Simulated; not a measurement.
# Neighbours in AgO, shell by shell

AgO (space group Cccm, No. 66); a = 4.563 Å, b = 4.574 Å and c = 5.479 Å. Cell and atoms were relaxed with PBEsol.

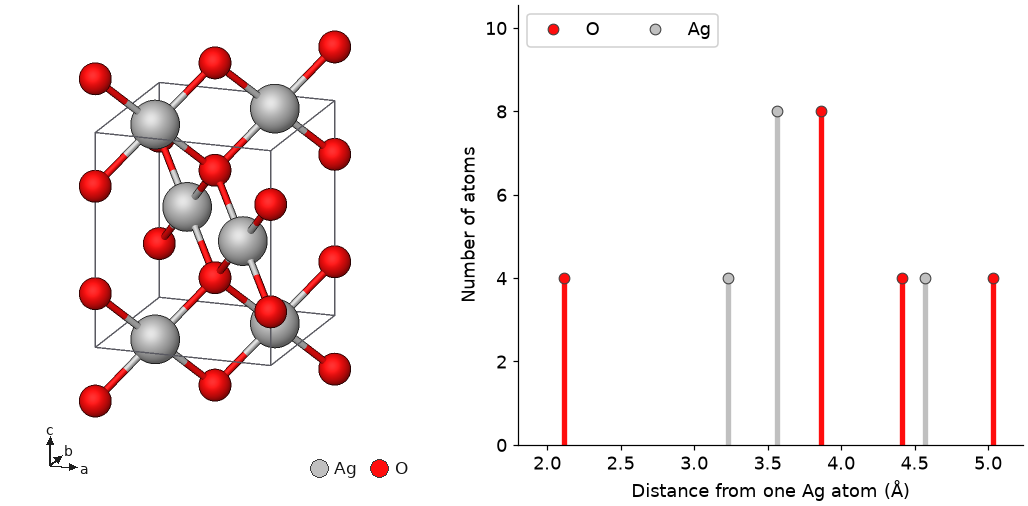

Counting outward from one Ag, the atoms come in shells: 4 O at 2.12 Å, 4 Ag at 3.23 Å, 8 Ag at 3.57 Å and 8 O at 3.86 Å. These are the distances at which a pair distribution function of the crystal peaks. The nearest other Ag atoms lie 3.23 Å away, 1.53 times as far as the first shell.

| distance (Å) | element | atoms |
| --- | --- | --- |
| 2.118 | O | 4 |
| 3.230 | Ag | 4 |
| 3.567 | Ag | 8 |
| 3.863 | O | 8 |
| 4.415 | O | 4 |
| 4.569 | Ag | 4 |
| 5.036 | O | 4 |

The structure is taken as given: this run doesn't tell whether it is the form that the compound takes at room conditions.

The run (cell relaxation, PBEsol, AgO, 4 atoms, k-mesh 12×12×7, cutoff 420 eV) took 9.8 s on 8 threads of Arm Neoverse V2, shared host.
